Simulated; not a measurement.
## Sensitivity of the G0W0 gap of CaTiO3 (Perovskite)

Aim: change settings of a G0W0 run on CaTiO3 (Perovskite) and see what moves.

Calculated with an electronic-structure code; G0W0 on LDA, plane waves, PAW.

**1. The structure**

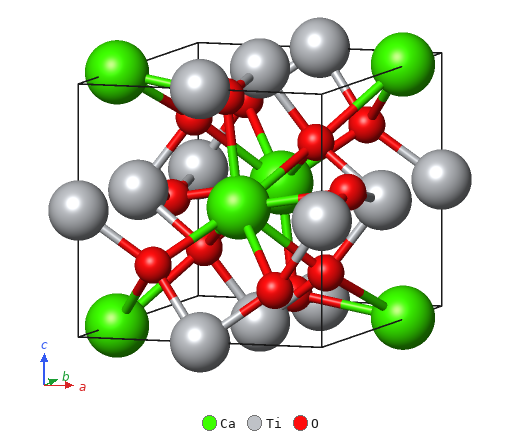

The starting structure, seen slightly off an axis (calcium green, titanium light grey, oxygen red). Some periodic images of atoms are drawn too.

The cell and positions come from the Crystallography Open Database and are kept as given unless a step says otherwise. The default PAW set here is soft_2. Its files were made with PBE.

**2. The base run: 2×2×2 mesh, 433 empty bands, screening to 90 eV**

Now the one-shot GW correction: screening in the RPA, then the self-energy of the levels asked for.

File input.yaml:

```yaml
crystal:
  lattice:
    - [5.44, 0.0, 0.0]
    - [0.0, 7.639, 0.0]
    - [0.0, 0.0, 5.38]
  atoms:
    - { symbol: Ca, position: [0.0356, 0.25, 0.00648] }
    - { symbol: Ca, position: [0.9644, 0.75, 0.99352] }
    - { symbol: Ca, position: [0.4644, 0.75, 0.50648] }
    - { symbol: Ca, position: [0.5356, 0.25, 0.49352] }
    - { symbol: Ti, position: [0.5, 0.0, 0.0] }
    - { symbol: Ti, position: [0.5, 0.5, 0.0] }
    - { symbol: Ti, position: [0.0, 0.0, 0.5] }
    - { symbol: Ti, position: [0.0, 0.5, 0.5] }
    - { symbol: O, position: [0.9839, 0.25, 0.5711] }
    - { symbol: O, position: [0.0161, 0.75, 0.4289] }
    - { symbol: O, position: [0.5161, 0.75, 0.0711] }
    - { symbol: O, position: [0.4839, 0.25, 0.9289] }
    - { symbol: O, position: [0.2888, 0.0373, 0.2897] }
    - { symbol: O, position: [0.7112, 0.5373, 0.7103] }
    - { symbol: O, position: [0.2112, 0.9627, 0.7897] }
    - { symbol: O, position: [0.7888, 0.4627, 0.2103] }
    - { symbol: O, position: [0.7112, 0.9627, 0.7103] }
    - { symbol: O, position: [0.2888, 0.4627, 0.2897] }
    - { symbol: O, position: [0.7888, 0.0373, 0.2103] }
    - { symbol: O, position: [0.2112, 0.5373, 0.7897] }
kpoints:
  mp_grid: { grid: [2, 2, 2] }
hamiltonian:
  xc: lda
scf:
  occupations: { method: fixed }
gw:
  n_empty_bands: 433
  ecut_chi: 90
  qp_bands: [v4, c4]
  qp_kpoints: band_edges
  screening: { model: contour_deformation }
```

Started as:

```bash
> dft run input.yaml --threads 8 --pin off --max-ram 55296MiB --backend cuda --events-out ev --progress --plain --runs-dir out --devices 1 --max-vram 24GiB
```

Numbers of over 12 decimals in the logs are rounded to 6 here.

The log of the run:

```text
GPUs: using 1 of 1 available (devices: 1).
Engine: dft, x86_64-unknown-linux-gnu
Pseudopotentials: kind: paw
Pseudopotential: Ca, paw, valence charge 10, recommended cutoff 420 eV (normal), Ca.paw
Pseudopotential: Ti, paw, valence charge 12, recommended cutoff 420 eV (normal), Ti.paw
Pseudopotential: O, paw, valence charge 6, recommended cutoff 420 eV (normal), O.paw
Functional definition: SPW92
  exchange = slater_x
  correlation = pw_c
device memory: the entry about to start is reckoned to put 10.7 GiB on a device that reports 78.6 GiB free (of which the cap on the GPU budget leaves the run 24.0 GiB)
GPU FFT provider: cuFFT
GPU libraries: cuBLAS 13.8.2, cuFFT 12.4.0, cuSOLVER 12.3.4
Crystal: 20 atoms, lattice volume = 223.572 Å³
Basis set: ecut = 420 eV, 4351 PW (Γ)
Bands: 100, of which v1, the nominal top of the filled ones, is band 80 counted from 1 (79 counted from 0)
Symmetry: 8 space group operations
Space group: Pnma (ITA 62), of the structure as read, at distance tolerance 6.1e-5 Å
k-points: 8
Non-local potential: Ca, projectors of the file, l = 0: 3, l = 1: 2, l = 2: 2
Non-local potential: Ti, projectors of the file, l = 0: 3, l = 1: 2, l = 2: 3, l = 3: 1
Non-local potential: O, projectors of the file, l = 0: 2, l = 1: 2, l = 2: 1
PAW form: soft (Blöchl's): semilocal exchange-correlation on the pseudo side does not see the compensation charge
PAW frozen core: Ca, regenerated for the run's functional, and the local potential with it (the file was generated under x = pbe(κ = 0.804, μ = 0.219515), c = pbe(β = 0.066725))
PAW frozen core: Ti, regenerated for the run's functional, and the local potential with it (the file was generated under x = pbe(κ = 0.804, μ = 0.219515), c = pbe(β = 0.066725))
PAW frozen core: O, regenerated for the run's functional, and the local potential with it (the file was generated under x = pbe(κ = 0.804, μ = 0.219515), c = pbe(β = 0.066725))
PAW one-centre angular grid: Ca, 110 points (default); XC on 64 Gauss nodes
PAW one-centre angular grid: Ti, 590 points (default); XC on 64 Gauss nodes
PAW one-centre angular grid: O, 110 points (default); XC on 64 Gauss nodes
Initial density: superposition of atomic densities (neutral atoms: chi_scale 0, normalization atom), corrected by the library's trained network
Initial wavefunctions: pseudopotential atomic-orbital guess
GPU buffer pool allocated for 77760 grid points (all kernels)
GPU transforms: local potential and band sums: pruned to the plane-wave sphere, on 40×54×36
Functional: x = slater, c = lda
SCF iter   1: F=—  HF=-23590.520643 eV  |F-HF|=—  |Δ(HF+E_count)|=         —  Δρ=1.85e-2  dr2=6.97e-1  ethr=1.77e-3  ⟨swp⟩=4.1  Hψ=2822  notcnv=0  defer=122
[...]
Fermi energy:    8.684900 eV
--- Per-component energies (eV) ---
  E_band       = -1101.454483
  E_kinetic    = 4299.794478
  E_local      = -9485.008127  (includes V_loc(G=0)·N_el)
  E_nonlocal   = 889.018025
  E_hartree    = 3435.382089
  E_xc         = -1810.914063
  E_vxc        = -2302.942695  (∫ρ·V_xc dr)
  E_paw        = -9014.464761  (= ΣΔE_a)
  E_vpaw       = -1373.113870  (= ΣTr[D̂ρ^β])
  E_aug_tail   = 0.030576  (compensation charges beyond the density's cutoff)
  E_ewald      = -11907.795309
  E_core_change = 3.599522  (= ΣΔE_core)
  E_smearing   = -0.000000  (= −TS)
  E_closure    = -0.000000  (closes the sum)
  Σ components = -23590.357569   (vs F -23590.357569, Δ=0.00e0)
--- Band table (eV; the first three rows and the last of 8) ---
  k-point 0: bands = [... 76 lower, 8.5990, 8.6313, 8.6500, 8.6849, 10.9796, 10.9870, 11.0647, 11.2033, ... 16 higher]
  k-point 1: bands = [... 76 lower, 8.2566, 8.2566, 8.4154, 8.4154, 11.9412, 11.9412, 11.9795, 11.9795, ... 16 higher]
  k-point 2: bands = [... 76 lower, 8.4946, 8.4946, 8.5864, 8.5864, 11.1036, 11.1036, 11.8777, 11.8777, ... 16 higher]
  k-point 7: bands = [... 76 lower, 8.3442, 8.3442, 8.3442, 8.3442, 11.9729, 11.9729, 11.9729, 11.9729, ... 16 higher]
--- G₀W₀: contour deformation, 6 samples at zero and on the imaginary axis and 1 off it, 8 q-points, 433 empty bands' worth ---
  eigenvalues of the whole cell's RPA ε∞ on this k-mesh (on a slab, of 1 + 4πα/V) = 6.7505, 7.2095, 7.6385; static W/v taken at q = 0 is 0.137119
  bands read: the sum over 513 bands ends inside a degenerate multiplet in 7 slots, whose members it reads at an even weight; the widest, k=6: bands 513 to 516 (counted from 1) at 1/4 each
  gw.qp_kpoints: band_edges: 8 of 8 stored k-points solved, in 1 pass; an edge of the gap read off the rows below is read off those points alone
  `?` marks the rows in doubt; gw_qp.tsv's column doubts and the gw_qp event give each row's grounds
    ik  band        ε_KS         Σx   Σc(E_QP)       V_xc       Z   E_QP_lin       E_QP  E_QP is
     0    77      8.5990   -26.2529     4.7682   -21.4691  0.7249     8.5834     8.5834  root
     0    78      8.6313   -25.8504     4.9366   -20.8621  0.7154     8.5796     8.5797  root
     0    79      8.6500   -26.2067     4.6884   -21.5180  0.7267     8.6497     8.6497  root
     0    80      8.6849   -26.3611     4.7776   -21.5720  0.7253     8.6733     8.6733  root
     0    81     10.9796   -12.7877    -6.5747   -21.0532  0.7348    12.7481    12.6705  root
     0    82     10.9870   -13.1298    -6.4237   -21.2142  0.7326    12.7221    12.6476  root
     0    83     11.0647   -12.8233    -6.6959   -21.2067  0.7301    12.8352    12.7521  root
     0    84     11.2033   -13.0283    -6.9011   -21.6425  0.7258    13.0053    12.9163  root
[...]
5    83     12.3920   -14.8254    -6.7122   -23.2363  0.7077    14.1910    14.0907  root ?
     5    84     12.3920   -14.8254    -6.7122   -23.2363  0.7077    14.1910    14.0907  root ?
[...]
7    81     11.9729   -14.2703    -6.5815   -22.5039  0.7127    13.7111    13.6250  root
     7    82     11.9729   -14.2703    -6.5815   -22.5039  0.7127    13.7111    13.6250  root
     7    83     11.9729   -14.2703    -6.5815   -22.5039  0.7127    13.7111    13.6250  root
     7    84     11.9729   -14.2703    -6.5815   -22.5039  0.7127    13.7111    13.6250  root
[key lines of the parts left out:]
SCF converged after 8 iterations
Free energy (F): -23590.357569 eV
```

It took 5.6 s on 1 × NVIDIA H100 80GB HBM3 with 8 threads of AMD EPYC 7R13 (Zen 3), shared host; peak memory 1.8 GiB.

This step gave:

```
bands summed                                 : 513
RPA ε∞ on this mesh (eigenvalues)            : 6.751, 7.209, 7.638
plane waves in the screening matrix          : 427
q-points in the mesh                         : 8
G0W0 gap on the mesh                         : 3.974 eV
k of the valence top                         : 0, 0, 0
k of the conduction bottom                   : 0, 0, 0
starting gap on the mesh                     : 2.295 eV
Z at the valence top                         : 0.7253
Z at the conduction bottom                   : 0.7326
least direct G0W0 gap on the computed points : 3.974 eV
```

The gap on the mesh goes from 2.29 eV to 3.97 eV, a correction of +1.68 eV. Between the two edge states, bare exchange in place of the xc potential would open the gap by 12.87 eV, and correlation takes back 11.20 eV.

**3. Variant: plasmon pole at a typed frequency**

Changes to input.yaml since step 2:

```diff
@@ -33,6 +33,7 @@
 gw:
-  n_empty_bands: 433
-  ecut_chi: 90
+  n_empty_bands: 507
+  ecut_chi: 100
   qp_bands: [v4, c4]
   qp_kpoints: band_edges
-  screening: { model: contour_deformation }
+  screening: { model: godby_needs }
+  plasmon_pole_fit_frequency: 40
```

The log of the run:

```text
GPUs: using 1 of 1 available (devices: 1).
[...]
GPU FFT provider: cuFFT
GPU libraries: cuBLAS 13.8.2, cuFFT 12.4.0, cuSOLVER 12.3.4
Crystal: 20 atoms, lattice volume = 223.572 Å³
Basis set: ecut = 420 eV, 4351 PW (Γ)
Bands: 100, of which v1, the nominal top of the filled ones, is band 80 counted from 1 (79 counted from 0)
Symmetry: 8 space group operations
[...]
k-points: 8
[...]
GPU buffer pool allocated for 77760 grid points (all kernels)
[...]
SCF iter   1: F=—  HF=-23590.520643 eV  |F-HF|=—  |Δ(HF+E_count)|=         —  Δρ=1.85e-2  dr2=6.97e-1  ethr=1.77e-3  ⟨swp⟩=4.1  Hψ=2822  notcnv=0  defer=122
[...]
SCF iter   8: F=-23590.357569 eV  HF=-23590.357569 eV  |F-HF|=8.67e-9  |Δ(HF+E_count)|=   2.35e-7  Δρ=4.07e-6  dr2=2.96e-8  ethr=6.25e-11  ⟨swp⟩=1.0  Hψ=1898  notcnv=0
SCF 1 converged in 8 iterations: F = -23590.357569 eV  dr2 = 2.96e-8
[...]
NSCF: frozen V_eff on 8 k-points
[...]
G₀W₀ screening: q 1/8
[... further progress lines ...]
SCF converged after 8 iterations
Free energy (F): -23590.357569 eV
[...]
Internal energy: -23590.357569 eV  (E = F + TS)
E sigma→0 (E₀):  -23590.357569 eV
Fermi energy:    8.684900 eV
[...]
--- Band table (eV; the first three rows and the last of 8) ---
  k-point 0: bands = [... 76 lower, 8.5990, 8.6313, 8.6500, 8.6849, 10.9796, 10.9870, 11.0647, 11.2033, ... 16 higher]
  k-point 1: bands = [... 76 lower, 8.2566, 8.2566, 8.4154, 8.4154, 11.9412, 11.9412, 11.9795, 11.9795, ... 16 higher]
  k-point 2: bands = [... 76 lower, 8.4946, 8.4946, 8.5864, 8.5864, 11.1036, 11.1036, 11.8777, 11.8777, ... 16 higher]
  k-point 7: bands = [... 76 lower, 8.3442, 8.3442, 8.3442, 8.3442, 11.9729, 11.9729, 11.9729, 11.9729, ... 16 higher]
--- G₀W₀: ω_p = 40.0000 eV, 8 q-points, 507 empty bands' worth ---
[...]
GN-PPA: 664006/2082049 pairs with Re ω̃² < 0 across q-mesh
[...]
0    77      8.5990   -26.2529     4.7569   -21.4691  0.7780     8.5721     8.5721  root
     0    78      8.6313   -25.8504     4.9149   -20.8621  0.7737     8.5580     8.5580  root
     0    79      8.6500   -26.2067     4.6810   -21.5180  0.7782     8.6423     8.6423  root
     0    80      8.6849   -26.3611     4.7665   -21.5720  0.7774     8.6622     8.6622  root
     0    81     10.9796   -12.7877    -6.5122   -21.0532  0.7919    12.7516    12.7330  root
     0    82     10.9870   -13.1298    -6.3609   -21.2142  0.7893    12.7287    12.7104  root
     0    83     11.0647   -12.8233    -6.6193   -21.2067  0.7888    12.8502    12.8287  root
     0    84     11.2033   -13.0283    -6.8113   -21.6425  0.7862    13.0296    13.0061  root
[...]
7    81     11.9729   -14.2703    -6.4401   -22.5039  0.7788    13.7933    13.7664  root
     7    82     11.9729   -14.2703    -6.4401   -22.5039  0.7788    13.7933    13.7664  root
     7    83     11.9729   -14.2703    -6.4401   -22.5039  0.7788    13.7933    13.7664  root
     7    84     11.9729   -14.2703    -6.4401   -22.5039  0.7788    13.7933    13.7664  root
```

Elapsed: 10 s, on 1 × NVIDIA H100 80GB HBM3 with 8 threads; peak memory 2 GiB; 40 s of CPU time.

The G0W0 gap on the mesh is 4.048 eV.

Against the base:

```tsv
setting	base	variant
empty bands	433	507
screening cutoff (eV)	90	100
frequency model	contour deformation	plasmon pole
plasmon pole fit frequency	-	40
```

```tsv
quantity	variant	base
starting gap on the mesh	2.295	2.295
G0W0 gap on the mesh	4.048	3.974
least direct G0W0 gap on the computed points	4.048	3.974
Z at the valence top	0.777	0.725
Z at the conduction bottom	0.789	0.733
```

**4. Variant: wider window of levels**

Changes to input.yaml since step 3:

```diff
@@ -35,5 +35,4 @@
   ecut_chi: 100
-  qp_bands: [v4, c4]
-  qp_kpoints: band_edges
-  screening: { model: godby_needs }
-  plasmon_pole_fit_frequency: 40
+  qp_bands: [v6, c4]
+  qp_kpoints: [[0, 0, 0]]
+  screening: { model: contour_deformation }
```

The log of the run:

```text
GPUs: using 1 of 1 available (devices: 1).
[...]
GPU FFT provider: cuFFT
GPU libraries: cuBLAS 13.8.2, cuFFT 12.4.0, cuSOLVER 12.3.4
Crystal: 20 atoms, lattice volume = 223.572 Å³
Basis set: ecut = 420 eV, 4351 PW (Γ)
Bands: 100, of which v1, the nominal top of the filled ones, is band 80 counted from 1 (79 counted from 0)
Symmetry: 8 space group operations
[...]
k-points: 8
[...]
GPU buffer pool allocated for 77760 grid points (all kernels)
[...]
SCF iter   1: F=—  HF=-23590.520643 eV  |F-HF|=—  |Δ(HF+E_count)|=         —  Δρ=1.85e-2  dr2=6.97e-1  ethr=1.77e-3  ⟨swp⟩=4.1  Hψ=2822  notcnv=0  defer=122
[...]
SCF iter   8: F=-23590.357569 eV  HF=-23590.357569 eV  |F-HF|=8.67e-9  |Δ(HF+E_count)|=   2.35e-7  Δρ=4.07e-6  dr2=2.96e-8  ethr=6.25e-11  ⟨swp⟩=1.0  Hψ=1898  notcnv=0
SCF 1 converged in 8 iterations: F = -23590.357569 eV  dr2 = 2.96e-8
[...]
G₀W₀ screening: q 1/8
[... further progress lines ...]
SCF converged after 8 iterations
Free energy (F): -23590.357569 eV
[...]
Internal energy: -23590.357569 eV  (E = F + TS)
E sigma→0 (E₀):  -23590.357569 eV
Fermi energy:    8.684900 eV
[...]
--- Band table (eV; the first three rows and the last of 8) ---
  k-point 0: bands = [... 76 lower, 8.5990, 8.6313, 8.6500, 8.6849, 10.9796, 10.9870, 11.0647, 11.2033, ... 16 higher]
  k-point 1: bands = [... 76 lower, 8.2566, 8.2566, 8.4154, 8.4154, 11.9412, 11.9412, 11.9795, 11.9795, ... 16 higher]
  k-point 2: bands = [... 76 lower, 8.4946, 8.4946, 8.5864, 8.5864, 11.1036, 11.1036, 11.8777, 11.8777, ... 16 higher]
  k-point 7: bands = [... 76 lower, 8.3442, 8.3442, 8.3442, 8.3442, 11.9729, 11.9729, 11.9729, 11.9729, ... 16 higher]
[...]
0    75      8.4853   -25.0871     4.6654   -20.3532  0.7160     8.4167     8.4168  root
     0    76      8.4936   -25.1611     4.6220   -20.4705  0.7153     8.4250     8.4251  root
     0    77      8.5990   -26.2529     4.7102   -21.4691  0.7239     8.5254     8.5255  root
     0    78      8.6313   -25.8504     4.8840   -20.8621  0.7143     8.5268     8.5270  root
     0    79      8.6500   -26.2067     4.6311   -21.5180  0.7257     8.5924     8.5924  root
     0    80      8.6849   -26.3611     4.7197   -21.5720  0.7243     8.6154     8.6156  root
     0    81     10.9796   -12.7877    -6.6298   -21.0532  0.7341    12.6864    12.6154  root
     0    82     10.9870   -13.1298    -6.4816   -21.2142  0.7319    12.6575    12.5897  root
     0    83     11.0647   -12.8233    -6.7526   -21.2067  0.7295    12.7712    12.6955  root
     0    84     11.2033   -13.0283    -6.9588   -21.6425  0.7251    12.9395    12.8586  root
```

Run time: 5.3 s. Hardware: 1 × NVIDIA H100 80GB HBM3 with 8 threads; peak memory 1.8 GiB; 15 s of CPU time.

Absolute levels on the run's own zero. QP, by row:

```tsv
k index	band	KS (eV)	Sigma_x (eV)	Sigma_c (eV)	Vxc (eV)	Z	QP linearised (eV)	QP (eV)	source	doubts
0	75	8.485	-25.09	4.665	-20.35	0.716	8.417	8.417	root	
0	76	8.494	-25.16	4.622	-20.47	0.7153	8.425	8.425	root	
0	77	8.599	-26.25	4.71	-21.47	0.7239	8.525	8.525	root	
0	78	8.631	-25.85	4.884	-20.86	0.7143	8.527	8.527	root	
0	79	8.65	-26.21	4.631	-21.52	0.7257	8.592	8.592	root	
0	80	8.685	-26.36	4.72	-21.57	0.7243	8.615	8.616	root	
0	81	10.98	-12.79	-6.63	-21.05	0.7341	12.69	12.62	root	
0	82	10.99	-13.13	-6.482	-21.21	0.7319	12.66	12.59	root	
0	83	11.06	-12.82	-6.753	-21.21	0.7295	12.77	12.7	root	
0	84	11.2	-13.03	-6.959	-21.64	0.7251	12.94	12.86	root
```

Against the base:

```tsv
setting	base	variant
empty bands	433	507
screening cutoff (eV)	90	100
levels asked	v4 to c4	v6 to c4
points asked	band edges	[[0, 0, 0]]
```

**5. What came out**

```
base                              : 3.97 eV, 5.6 s
plasmon pole at a typed frequency : 4.05 eV, 10 s
wider window of levels            : direct gap at the listed points 3.97 eV, 5.3 s
```

**Reading.** Plasmon pole at a typed frequency: the gap moves by +0.07 eV. The variant differs from the base in empty bands, screening cutoff, frequency model and plasmon pole fit frequency together, so the change can't be laid to one of them. Wider window of levels: only the listed points were computed; the least direct gap there is 3.97 eV, with empty bands, screening cutoff, levels asked and points asked changed against the base. All runs here use a coarse mesh and modest cutoffs; they test settings and are not final values. The 2×2×2 mesh is coarse for this cell (its supercell is 11 Å along the shortest edge). The RPA ε∞ on it, from the LDA start, is 6.75, 7.21 and 7.64; such meshes misread the long-range screening, most where the gap is narrow.

[Paths, hosts, dates, memory and timing lines, banners, echoed tables and standing remarks are left out of the program output.]

[Logs are printed without paths, hosts, clocks, repeated set-up lines and the standing remarks that a program may print on its own settings, such as how far it seeks lower states.]

[Runs of the session that timed out or met a known fault of the program may be left out.]

[Cells called generated may have been cut or substituted from an entry of the Crystallography Open Database or the Materials Project.]

[Hosts, paths, dates, database ids (printed as entryN), source tags and the programs' standing remarks are cut or masked in the printed files.]
